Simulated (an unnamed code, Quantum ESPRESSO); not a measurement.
# KBr (Pm-3m): the LO frequency by hand

How high does the longitudinal optical mode of KBr (Pm-3m) lie, given the transverse one, the Born charge and ε∞?

Method: DFT LDA, scalar-relativistic, plane waves, JTH PAW pseudopotentials, in Quantum ESPRESSO 7.5.

## (1) The relaxed structure

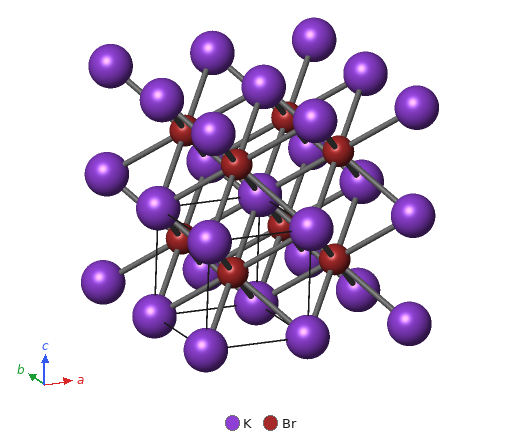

Start, viewed slightly off an axis; potassium purple, bromine red. 2×2×2 cells are drawn. Some periodic images of atoms are drawn too.

Coordinates:

```
K Br
1.0
     3.83270    0.00000    0.00000
     0.00000    3.83270    0.00000
     0.00000    0.00000    3.83270
K Br
1 1
Direct
  0.00000 0.00000 0.00000
  0.50000 0.50000 0.50000
```

This is the cell after its relaxation at this level of theory, not the database cell from which that began.

## (2) What the response run gave

A linear-response run on the relaxed cell, with the response to an electric field; only its zone-centre results are used. Cutoff 40 Ry, k mesh 6×6×6.

The program printed:

```text
[banners, grids, parts of the stress and lines that vanish by symmetry left out]
Program PHONON v.7.5
     Reading xml data from directory:

[...]
Exchange-correlation= PW
                           (   1   4   0   0   0   0   0)
[...]
(   4 q-points):
[...]
kinetic-energy cut-off    =      40.0000  Ry
     charge density cut-off    =     200.0000  Ry
     convergence threshold     =      1.0E-18
[...]
Exchange-correlation= PW
                           (   1   4   0   0   0   0   0)
[...]
q = (   0.0000000   0.0000000   0.0000000 )
     49 Sym.Ops. (with q -> -q+G )
     G cutoff =  265.7521  (  18037 G-vectors)     FFT grid: ( 36, 36, 36)
     G cutoff =  212.6017  (  13037 G-vectors)  smooth grid: ( 30, 30, 30)
     number of k points=    20
[...]
Mode symmetry, O_h (m-3m)  point group:
[...]
Dielectric constant
[...]
End of electric fields calculation
          Dielectric constant in cartesian axis
          (       3.147080301       0.000000000       0.000000000 )
          (       0.000000000       3.147080301       0.000000000 )
          (       0.000000000       0.000000000       3.147080301 )
          Effective charges (d Force / dE) in cartesian axis without acoustic sum rule applied (asr)
           atom    1  K     Mean Z*:        1.19606
      Ex  (        1.19606        0.00000        0.00000 )
      Ey  (        0.00000        1.19606        0.00000 )
      Ez  (        0.00000        0.00000        1.19606 )
           atom    2  Br    Mean Z*:       -1.20316
      Ex  (       -1.20316        0.00000        0.00000 )
      Ey  (        0.00000       -1.20316        0.00000 )
      Ez  (        0.00000        0.00000       -1.20316 )
          Effective charges Sum: Mean:       -0.00710
[...]
Effective charges (d Force / dE) in cartesian axis with asr applied:
           atom    1  K     Mean Z*:        1.19961
[...]
atom    2  Br    Mean Z*:       -1.19961
[...]
Representation #   1 modes #   1   2   3
[...]
End of self-consistent calculation
     Convergence has been achieved
     Representation #   2 modes #   4   5   6
[...]
End of self-consistent calculation
     Convergence has been achieved
[...]
Dielectric constant in cartesian axis
          (       3.147080301       0.000000000       0.000000000 )
          (       0.000000000       3.147080301       0.000000000 )
          (       0.000000000       0.000000000       3.147080301 )
          Effective charges (d Force / dE) in cartesian axis without acoustic sum rule applied (asr)
[...]
End of self-consistent calculation
     Convergence has been achieved
     Representation #   3 mode #   4
[...]
Convergence has been achieved
     Representation #   4 modes #   5   6
[...]
Convergence has been achieved
[...]
q = (    0.000000000   0.000000000  -0.500000000 )
[...]
freq (    1) =       1.732547 [THz] =      57.791544 [cm-1]
     freq (    2) =       1.732547 [THz] =      57.791544 [cm-1]
     freq (    3) =       2.443861 [THz] =      81.518439 [cm-1]
     freq (    4) =       2.443861 [THz] =      81.518439 [cm-1]
     freq (    5) =       3.314493 [THz] =     110.559580 [cm-1]
     freq (    6) =       4.706907 [THz] =     157.005515 [cm-1]
[...]
Mode symmetry, D_4h(4/mmm) point group:
     freq (   1-   2) =         57.8  [cm-1]   --> E_g  X_5  M_5
     freq (   3-   4) =         81.5  [cm-1]   --> E_u  X_5' M_5'
     freq (   5-   5) =        110.6  [cm-1]   --> A_1g X_1  M_1
     freq (   6-   6) =        157.0  [cm-1]   --> A_2u X_4' M_4'
[...]
Mode symmetry, D_4h(4/mmm) point group:
[...]
Representation #   1 mode #   1
[...]
Convergence has been achieved
     Representation #   2 mode #   2
[...]
Convergence has been achieved
     Representation #   3 modes #   3   4
[...]
Convergence has been achieved
     Representation #   4 modes #   5   6
[...]
Convergence has been achieved
[...]
q = (    0.000000000  -0.500000000  -0.500000000 )
[...]
freq (    1) =       1.479325 [THz] =      49.344957 [cm-1]
     freq (    2) =       2.286091 [THz] =      76.255777 [cm-1]
     freq (    3) =       2.564361 [THz] =      85.537887 [cm-1]
     freq (    4) =       2.564361 [THz] =      85.537887 [cm-1]
     freq (    5) =       3.906277 [THz] =     130.299385 [cm-1]
     freq (    6) =       3.906277 [THz] =     130.299385 [cm-1]
[...]
Mode symmetry, D_4h(4/mmm) point group:
     freq (   1-   1) =         49.3  [cm-1]   --> B_1u X_2' M_2'
     freq (   2-   2) =         76.3  [cm-1]   --> A_2u X_4' M_4'
     freq (   3-   4) =         85.5  [cm-1]   --> E_u  X_5' M_5'
     freq (   5-   6) =        130.3  [cm-1]   --> E_u  X_5' M_5'
[...]
Mode symmetry, O_h (m-3m)  point group:
[...]
Representation #   1 modes #   1   2   3
[...]
End of self-consistent calculation
     Convergence has been achieved
     Representation #   2 modes #   4   5   6
[...]
End of self-consistent calculation
     Convergence has been achieved
[...]
q = (   -0.500000000  -0.500000000  -0.500000000 )
[...]
freq (    1) =       2.892519 [THz] =      96.484037 [cm-1]
     freq (    2) =       2.892519 [THz] =      96.484037 [cm-1]
     freq (    3) =       2.892519 [THz] =      96.484037 [cm-1]
     freq (    4) =       3.528249 [THz] =     117.689712 [cm-1]
     freq (    5) =       3.528249 [THz] =     117.689712 [cm-1]
     freq (    6) =       3.528249 [THz] =     117.689712 [cm-1]
[...]
Mode symmetry, O_h (m-3m)  point group:
     freq (   1-   3) =         96.5  [cm-1]   --> T_2g G_25' G_5+
     freq (   4-   6) =        117.7  [cm-1]   --> T_1u G_15  G_4-

   JOB DONE.
```

| quantity | value |
| --- | --- |
| cell volume Ω (Å³) | 56.301 |
| mass of K (u) | 39.098 |
| mass of Br (u) | 79.904 |
| Born charge of K, raw (e) | 1.196 |
| Born charge of Br, raw (e) | -1.203 |
| ε∞ | 3.147 |
| ω(TO) after the sum rule (cm⁻¹) | 106.3 |

## (3) The calculation

The charges must sum to zero over the cell; taking off their mean, -0.004 e, leaves Z* = 1.200 e on K. In the polar mode K moves against Br, so the reduced mass is μ = 39.10 × 79.90 / 119.00 = 26.253 u.

A longitudinal wave builds up a field that adds to the restoring force: ω(LO)² = ω(TO)² + 4π Z*² / (μ Ω ε∞), in Hartree atomic units. With μ = 47855 electron masses and Ω = 379.94 bohr³ the second term is 3.1606e-07 Ha², or 15224 cm⁻² (1 Ha = 219474.6 cm⁻¹).

So ω(LO) = √(11291 + 15224) = 162.8 cm⁻¹, and by the Lyddane-Sachs-Teller relation ε₀ = ε∞ (ω(LO)/ω(TO))² = 7.39.

## (4) Check against the program

The analysis program adds the same non-analytic term to the full matrix, here for q along (1 0 0).

The program printed:

```text
[banner, memory and clock lines left out]
Program DYNMAT v.7.5

     Reading Dynamical Matrix from file x.dyn1
     ...Force constants read
     ...epsilon and Z* read

     Polarizability (A^3 units)
     multiply by 0.582855 for Clausius-Mossotti correction
         9.619476    0.000000    0.000000
         0.000000    9.619476    0.000000
         0.000000    0.000000    9.619476

     IR activities are in (D/A)^2/amu units

# mode   [cm-1]    [THz]      IR
    1     -0.00   -0.0000    0.0000
    2     -0.00   -0.0000    0.0000
    3      0.00    0.0000    0.0000
    4    106.26    3.1856    1.2647
    5    106.26    3.1856    1.2647
    6    162.83    4.8816    1.2647
```

ε₀ comes from the program's run without a direction of q.

| quantity | by hand | program |
| --- | --- | --- |
| ω(LO) (cm⁻¹) | 162.8 | 162.8 |
| ε₀ | 7.39 | 7.39 |

## (5) Outcome

- TO mode: 106.3 cm⁻¹
- LO mode: 162.8 cm⁻¹
- static dielectric constant: 7.390

The LO mode of KBr (Pm-3m) lies at 163 cm⁻¹, 57 cm⁻¹ above the TO mode; the formula meets the program within 0.1 cm⁻¹, as it must for a cubic crystal with one polar mode. ω(LO)² − ω(TO)² goes with Z*²/ε∞: an error of 5 % in ε∞ would move the LO mode by 2.2 cm⁻¹, and semilocal functionals tend to overestimate ε∞. These are harmonic values at zero temperature, at the volume of this functional, for the structure held cubic; stability elsewhere in the zone is no part of this calculation.

Measured cost of this study's runs, whether or not they are used above (LDA, KBr, 2 atoms, k-mesh 6×6×6, cutoff 40 Ry), on shared hosts:

| program | run | q-mesh | hardware | runs | wall time |
| --- | --- | --- | --- | --- | --- |
| Quantum ESPRESSO's pw.x | SCF | – | 2 MPI ranks of Intel Xeon Platinum 8488C (Sapphire Rapids) | 1 | 6.9 s |
| Quantum ESPRESSO's ph.x | phonons by linear response | 2×2×2 | 2 MPI ranks of Intel Xeon Platinum 8488C (Sapphire Rapids) | 1 | 5 min |
| Quantum ESPRESSO's dynmat.x | zone-centre modes, IR and Raman | – | 1 thread of Intel Xeon Platinum 8488C (Sapphire Rapids) | 2 | 0.99 to 1.1 s each |

Each time is that of one step. Some steps read the files of earlier runs, which need not all be listed here.

[Host names and launcher messages were left out of these logs when they were recorded.]

[Logs are printed without paths, hosts, clocks, repeated set-up lines and the standing remarks that a program may print on its own settings, such as how far it seeks lower states.]

[Hosts, paths, dates, database ids (printed as entryN), source tags and the programs' standing remarks are cut or masked in the printed files.]
